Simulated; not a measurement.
Molecular dynamics of C$_{2}$H$_{6}$ClFSi (part 1 of 2)

The run: molecular dynamics of C$_{2}$H$_{6}$ClFSi. Method and program: UKS r2SCAN/6-31G*.

The geometry comes from this level: PBE0-D4/def2-TZVP. Figures and captions count atoms from 1; the log counts them from 0 in places.

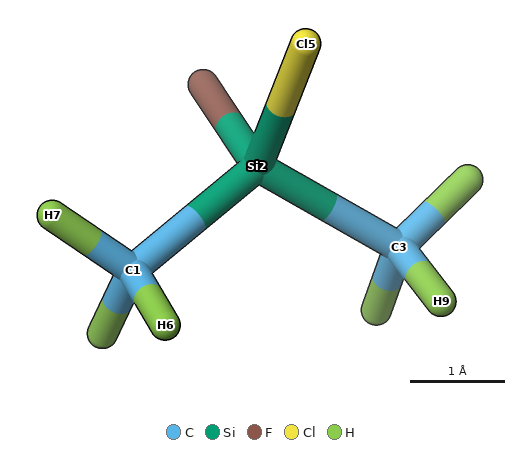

Fig. 1: The starting structure (stick view, seen at a tilt; atoms are numbered from 1 in the order of the input). Bond lengths as drawn: Cl–Si 2.06 Å, C–H 1.09 Å, C–Si 1.85 Å and F–Si 1.60 Å.

## Summary

```tsv
quantity	value
outcome	finished
mean temperature over the second half	273 K
trajectory	20 steps, 20 fs
ensemble	nvt_nose_hoover
temperature in the input	500 K
time step	1 fs
potential energy (last step)	−25287.8164 eV
SCF solution under orbital rotations (last step)	stable
largest force (length of the vector) (last step)	2.107 eV/Å
dipole moment (last step)	2.90 D
hardware	4 threads of Arm Neoverse V2, 23 GiB of memory available, shared host
wall time	71 s (CPU time 4.6 min)
peak memory	0.51 GiB
```

So short a trajectory is not equilibrated. The mean temperature stays far from the 500 K of the thermostat over the second half: the run isn't equilibrated.

## The input
```yaml
crystal:
  periodic: [false, false, false]
  atoms:
    - {symbol: C, position_ang: [-1.542887, 0.284103, 0.276294]}
    - {symbol: Si, position_ang: [0.123270, 0.337629, -0.519583]}
    - {symbol: C, position_ang: [1.396771, -0.752666, 0.256186]}
    - {symbol: F, position_ang: [-0.035570, -0.082963, -2.053337]}
    - {symbol: Cl, position_ang: [0.807111, 2.276389, -0.514495]}
    - {symbol: H, position_ang: [-1.481749, 0.601645, 1.319629]}
    - {symbol: H, position_ang: [-2.237483, 0.947615, -0.242759]}
    - {symbol: H, position_ang: [-1.947636, -0.730923, 0.247269]}
    - {symbol: H, position_ang: [1.561571, -0.471028, 1.298606]}
    - {symbol: H, position_ang: [2.347350, -0.669973, -0.274560]}
    - {symbol: H, position_ang: [1.074551, -1.796830, 0.227248]}
basis:
  gaussian: {orbitals: "6-31G*"}
magnetization: {spin_polarized: true, initial_magnetization: 0}
hamiltonian: {xc: {name: r2SCAN}}
md: {timestep: 1 fs, n_steps: 20, ensemble: nvt_nose_hoover, temperature: 500, initial_velocities: maxwell_boltzmann, seed: 795}
```

Launch command:
```bash
dft run in.yaml --threads 4 --pin off --events-out ev --progress --plain --max-ram 10444MiB
```

## Output
```
Functional definition: r2SCAN
  name "r2SCAN"
  cite "Furness, Kaplan, Ning, Perdew & Sun, J. Phys. Chem. Lett. 11, 8208 (2020) doi:10.1021/acs.jpclett.0c02405"
  cite "Furness, Kaplan, Ning, Perdew & Sun, J. Phys. Chem. Lett. 11, 9248 (2020) doi:10.1021/acs.jpclett.0c03077"
  parent r2scan
  parameter k0 = 0.174
  parameter k1 = 0.065
  parameter a1 = 4.9479
  exchange = r2scan_x(k0 = k0, k1 = k1, a1 = a1)
  correlation = r2scan_c
1159 factors; their error is unknown
mean field evaluation 1: about -25279.2976 eV, gradient 4.5e1 eV
mean field evaluation 2: about -25274.6253 eV, gradient 5.4e1 eV
mean field evaluation 4: about -25288.1318 eV, gradient 2.1e0 eV
mean field evaluation 8: about -25288.1470 eV, gradient 5.7e-2 eV
mean field evaluation 16: about -25288.0674 eV, gradient 3.2e-5 eV
mean field -25288.06737367 eV, -929.3193351148 hartree, gradient 3.2e-5 eV, S^2 0.000000; 0 other end points of the search recorded, 0 dependent functions left out
the calculation of the forces begins
reference -25288.06738327 eV, -929.3193354676 hartree; 29, 29 occupied and 66, 66 virtual orbitals, 1159 factors
md step     0: t =     0.00 fs  T =   500.0 K  F+E_penalty+E_count = -25288.06737367 eV  E_kin = 0.581670 eV  conserved = -25287.48570368 eV  (29 SCF iters)
these checks for a lower state are left out or cut short: starts, cluster_reference, orbital_swaps, neighbouring_geometries, increment
1159 factors; their error is unknown
mean field -25288.00676448 eV, -929.3171077680 hartree, gradient 1.5e-5 eV, S^2 0.000000; 0 other end points of the search recorded, 0 dependent functions left out
[... from here on the field's lines of each further geometry are left out, up to the last ...]
md step     1: t =     1.00 fs  T =   452.9 K  F+E_penalty+E_count = -25288.00676448 eV  E_kin = 0.526833 eV  conserved = -25287.47993238 eV  (32 SCF iters)
md step     2: t =     2.00 fs  T =   350.3 K  F+E_penalty+E_count = -25287.87946492 eV  E_kin = 0.407567 eV  conserved = -25287.47191024 eV  (33 SCF iters)
md step     3: t =     3.00 fs  T =   287.4 K  F+E_penalty+E_count = -25287.80383180 eV  E_kin = 0.334398 eV  conserved = -25287.46947548 eV  (33 SCF iters)
md step     4: t =     4.00 fs  T =   297.3 K  F+E_penalty+E_count = -25287.81896336 eV  E_kin = 0.345886 eV  conserved = -25287.47317444 eV  (31 SCF iters)
md step     5: t =     5.00 fs  T =   335.6 K  F+E_penalty+E_count = -25287.86952294 eV  E_kin = 0.390406 eV  conserved = -25287.47930440 eV  (31 SCF iters)
md step     6: t =     6.00 fs  T =   328.4 K  F+E_penalty+E_count = -25287.86405912 eV  E_kin = 0.382030 eV  conserved = -25287.48233653 eV  (31 SCF iters)
md step     7: t =     7.00 fs  T =   250.0 K  F+E_penalty+E_count = -25287.76667930 eV  E_kin = 0.290829 eV  conserved = -25287.47628603 eV  (31 SCF iters)
md step     8: t =     8.00 fs  T =   179.0 K  F+E_penalty+E_count = -25287.67475871 eV  E_kin = 0.208244 eV  conserved = -25287.46706927 eV  (32 SCF iters)
md step     9: t =     9.00 fs  T =   211.1 K  F+E_penalty+E_count = -25287.71619314 eV  E_kin = 0.245555 eV  conserved = -25287.47133126 eV  (33 SCF iters)
md step    10: t =    10.00 fs  T =   300.8 K  F+E_penalty+E_count = -25287.83137528 eV  E_kin = 0.349962 eV  conserved = -25287.48232189 eV  (31 SCF iters)
md step    11: t =    11.00 fs  T =   326.9 K  F+E_penalty+E_count = -25287.86223268 eV  E_kin = 0.380354 eV  conserved = -25287.48308207 eV  (32 SCF iters)
md step    12: t =    12.00 fs  T =   268.6 K  F+E_penalty+E_count = -25287.78675219 eV  E_kin = 0.312464 eV  conserved = -25287.47579498 eV  (32 SCF iters)
md step    13: t =    13.00 fs  T =   204.9 K  F+E_penalty+E_count = -25287.70675210 eV  E_kin = 0.238353 eV  conserved = -25287.47017209 eV  (33 SCF iters)
md step    14: t =    14.00 fs  T =   205.2 K  F+E_penalty+E_count = -25287.70727242 eV  E_kin = 0.238670 eV  conserved = -25287.47063511 eV  (33 SCF iters)
md step    15: t =    15.00 fs  T =   266.1 K  F+E_penalty+E_count = -25287.78286762 eV  E_kin = 0.309580 eV  conserved = -25287.47565218 eV  (33 SCF iters)
md step    16: t =    16.00 fs  T =   325.7 K  F+E_penalty+E_count = -25287.85718407 eV  E_kin = 0.378888 eV  conserved = -25287.48110904 eV  (33 SCF iters)
md step    17: t =    17.00 fs  T =   320.6 K  F+E_penalty+E_count = -25287.85093637 eV  E_kin = 0.372921 eV  conserved = -25287.48134514 eV  (32 SCF iters)
md step    18: t =    18.00 fs  T =   258.3 K  F+E_penalty+E_count = -25287.77009740 eV  E_kin = 0.300504 eV  conserved = -25287.47341156 eV  (32 SCF iters)
md step    19: t =    19.00 fs  T =   232.3 K  F+E_penalty+E_count = -25287.73389313 eV  E_kin = 0.270191 eV  conserved = -25287.46796173 eV  (32 SCF iters)
the calculation of the forces begins
reference -25287.81635654 eV, -929.3101104052 hartree; 29, 29 occupied and 66, 66 virtual orbitals, 1159 factors
1159 factors; their error is unknown
mean field evaluation 192: about -25287.8163 eV, gradient 1.2e-4 eV
mean field -25287.81634694 eV, -929.3101100525 hartree, gradient 1.7e-5 eV, S^2 0.000000; 1 other end points of the search recorded, 0 dependent functions left out
the calculation of the forces begins
reference -25287.81635654 eV, -929.3101104052 hartree; 29, 29 occupied and 66, 66 virtual orbitals, 1159 factors
md step    20: t =    20.00 fs  T =   297.0 K  F+E_penalty+E_count = -25287.81634694 eV  E_kin = 0.345478 eV  conserved = -25287.47563933 eV  (32 SCF iters)
```

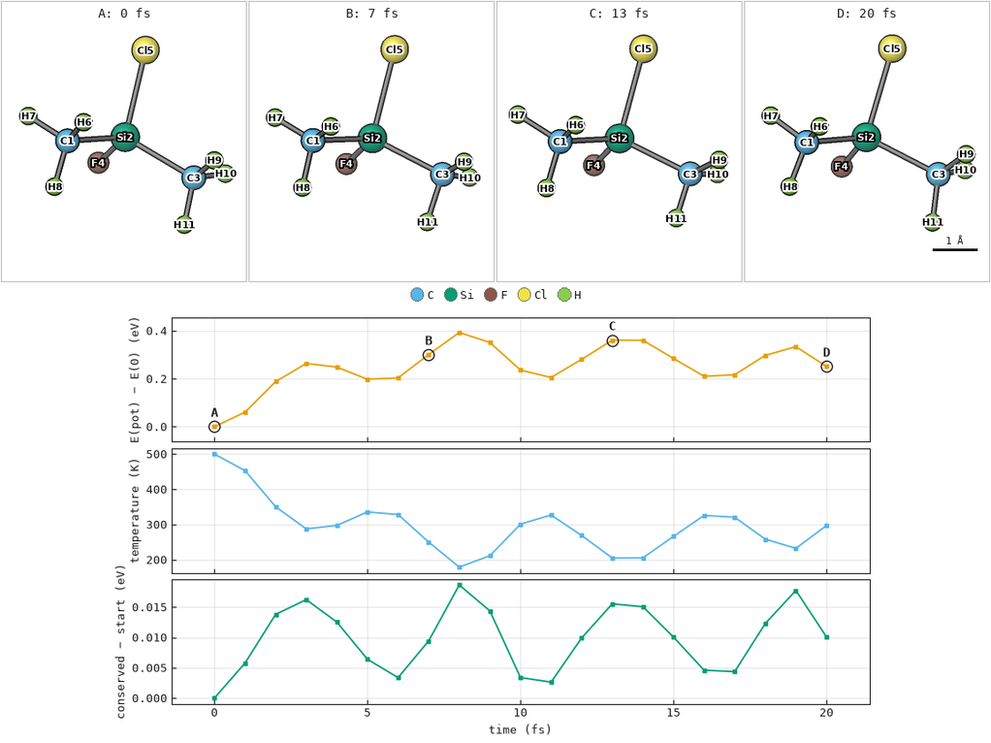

Fig. 2: Frames of the molecular dynamics (ball-and-stick, seen at a tilt) above the curves, on which the letters mark them. The trajectory kept here has 21 frames over 20 fs. The temperature starts at 500 K, ranges from 179 to 500 K and averages 273 K over the second half. The potential energy ends 0.251 eV above its first value. The conserved quantity stays within 0.019 eV. After an unweighted best fit of the last frame on the first, the root-mean-square displacement is 0.15 Å, and H9 has moved furthest (0.26 Å).

```
Total energy: -25287.81635654 eV, -929.3101104052 hartree
Atom 0 at    -1.641840     0.250968     0.261822 Å, force     1.332621    -0.677914    -0.681665 eV/Å
Atom 1 at     0.066618     0.335728    -0.511334 Å, force     0.477688     0.077868    -0.582070 eV/Å
Atom 2 at     1.453178    -0.670486     0.205705 Å, force    -0.105895    -1.001063    -0.311211 eV/Å
Atom 3 at    -0.041237    -0.173750    -2.067402 Å, force    -0.138746     0.495133     0.757470 eV/Å
Atom 4 at     0.870428     2.303901    -0.482677 Å, force    -0.618711    -0.623118    -0.105058 eV/Å
Atom 5 at    -1.651813     0.513773     1.280484 Å, force     0.308006     0.204683     1.727196 eV/Å
Atom 6 at    -2.291939     0.943611    -0.173465 Å, force    -1.133840     1.338926    -1.166803 eV/Å
Atom 7 at    -2.107742    -0.716363     0.149810 Å, force    -0.011051    -0.639457    -0.083740 eV/Å
Atom 8 at     1.826963    -0.329068     1.155565 Å, force    -0.147356     0.251586     0.795892 eV/Å
Atom 9 at     2.333988    -0.562087    -0.449718 Å, force    -0.318051    -0.266957    -0.179688 eV/Å
Atom 10 at     1.172596    -1.757270     0.302949 Å, force     0.355335     0.840312    -0.170323 eV/Å
Dipole moment:    -0.226466    -0.382358     0.408307 e Å
```

## Trajectory as extended XYZ (Å, eV, eV/Å), 19 of the 21 frames kept, from step=0 to step=20
```
11
Properties=species:S:1:pos:R:3:forces:R:3 step=0 time_fs=0.0 energy=-25288.06737 temperature=500.0
C    -1.5429    0.2841    0.2763    0.0475   0.0310   0.0327
Si    0.1233    0.3376   -0.5196   -0.0162  -0.0512   0.2650
C     1.3968   -0.7527    0.2562   -0.0171   0.0537   0.0332
F    -0.0356   -0.0830   -2.0533   -0.0591  -0.1563  -0.5850
Cl    0.8071    2.2764   -0.5145    0.1031   0.2916   0.0339
H    -1.4817    0.6016    1.3196   -0.0481   0.0336   0.1438
H    -2.2375    0.9476   -0.2428   -0.1175   0.0730  -0.0418
H    -1.9476   -0.7309    0.2473   -0.0752  -0.1162   0.0096
H     1.5616   -0.4710    1.2986    0.0603  -0.0047   0.1430
H     2.3474   -0.6700   -0.2746    0.1368  -0.0167  -0.0435
H     1.0746   -1.7968    0.2272   -0.0143  -0.1377   0.0092
11
Properties=species:S:1:pos:R:3:forces:R:3 step=1 time_fs=1.0 energy=-25288.00676 temperature=452.9
C    -1.5496    0.2840    0.2757   -0.4913   0.6550   0.2436
Si    0.1206    0.3329   -0.5198   -0.0235   0.3177   0.3370
C     1.4019   -0.7421    0.2524   -0.2396   0.5402   0.9375
F    -0.0355   -0.0868   -2.0526   -0.0645  -0.1872  -0.6210
Cl    0.8110    2.2783   -0.5127    0.0373   0.1837   0.0130
H    -1.4768    0.5893    1.3522   -0.1859  -0.1184  -0.7740
H    -2.2670    0.9671   -0.2705    0.6348  -0.6440   0.6461
H    -1.9423   -0.7414    0.2415   -0.0879   0.0689   0.0025
H     1.5651   -0.4711    1.3249    0.0473  -0.1648  -0.7178
H     2.3258   -0.6874   -0.3012    0.6041   0.1404  -0.1365
H     1.0685   -1.7637    0.2110   -0.2309  -0.7914   0.0697
11
Properties=species:S:1:pos:R:3:forces:R:3 step=2 time_fs=2.0 energy=-25287.87947 temperature=350.3
C    -1.5567    0.2843    0.2752   -0.7464   0.8890   0.3799
Si    0.1180    0.3282   -0.5199   -0.0394   0.6663   0.3895
C     1.4067   -0.7312    0.2494   -0.3457   0.7198   1.4527
F    -0.0355   -0.0907   -2.0522   -0.0682  -0.2130  -0.6383
Cl    0.8148    2.2803   -0.5110   -0.0269   0.0838  -0.0074
H    -1.4735    0.5758    1.3773   -0.2956  -0.1747  -1.3730
H    -2.2905    0.9805   -0.2921    1.0771  -1.0619   1.0829
H    -1.9378   -0.7513    0.2358   -0.0948   0.2522  -0.0013
H     1.5691   -0.4727    1.3443    0.0675  -0.2432  -1.2824
H     2.3100   -0.7035   -0.3291    0.8429   0.2561  -0.1328
H     1.0602   -1.7382    0.1955   -0.3706  -1.1745   0.1302
11
Properties=species:S:1:pos:R:3:forces:R:3 step=3 time_fs=3.0 energy=-25287.80383 temperature=287.4
C    -1.5644    0.2854    0.2751   -0.7299   0.7977   0.3943
Si    0.1153    0.3238   -0.5199   -0.0662   0.9776   0.4179
C     1.4113   -0.7196    0.2475   -0.3324   0.4072   1.4317
F    -0.0355   -0.0948   -2.0520   -0.0701  -0.2313  -0.6344
Cl    0.8187    2.2824   -0.5092   -0.0881  -0.0060  -0.0266
H    -1.4732    0.5606    1.3894   -0.3642  -0.1386  -1.5973
H    -2.3036    0.9836   -0.3033    1.2173  -1.1870   1.2642
H    -1.9342   -0.7587    0.2300   -0.1051   0.3839  -0.0058
H     1.5737   -0.4767    1.3514    0.1218  -0.2358  -1.4759
H     2.3023   -0.7172   -0.3583    0.7633   0.3325   0.0349
H     1.0483   -1.7239    0.1812   -0.3465  -1.1003   0.1970
11
Properties=species:S:1:pos:R:3:forces:R:3 step=4 time_fs=4.0 energy=-25287.81896 temperature=297.3
C    -1.5727    0.2872    0.2753   -0.4613   0.4496   0.2804
Si    0.1126    0.3197   -0.5197   -0.1016   1.2408   0.4216
C     1.4157   -0.7077    0.2469   -0.2742  -0.3255   0.8890
F    -0.0355   -0.0989   -2.0523   -0.0699  -0.2407  -0.6087
Cl    0.8225    2.2844   -0.5074   -0.1455  -0.0854  -0.0443
H    -1.4763    0.5441    1.3861   -0.3851  -0.0248  -1.4437
H    -2.3051    0.9755   -0.3025    1.0726  -1.0359   1.1976
H    -1.9316   -0.7625    0.2242   -0.1254   0.4291  -0.0140
H     1.5795   -0.4829    1.3444    0.2081  -0.1520  -1.2819
H     2.3019   -0.7276   -0.3872    0.4432   0.3843   0.3335
H     1.0332   -1.7202    0.1688   -0.1610  -0.6393   0.2703
```
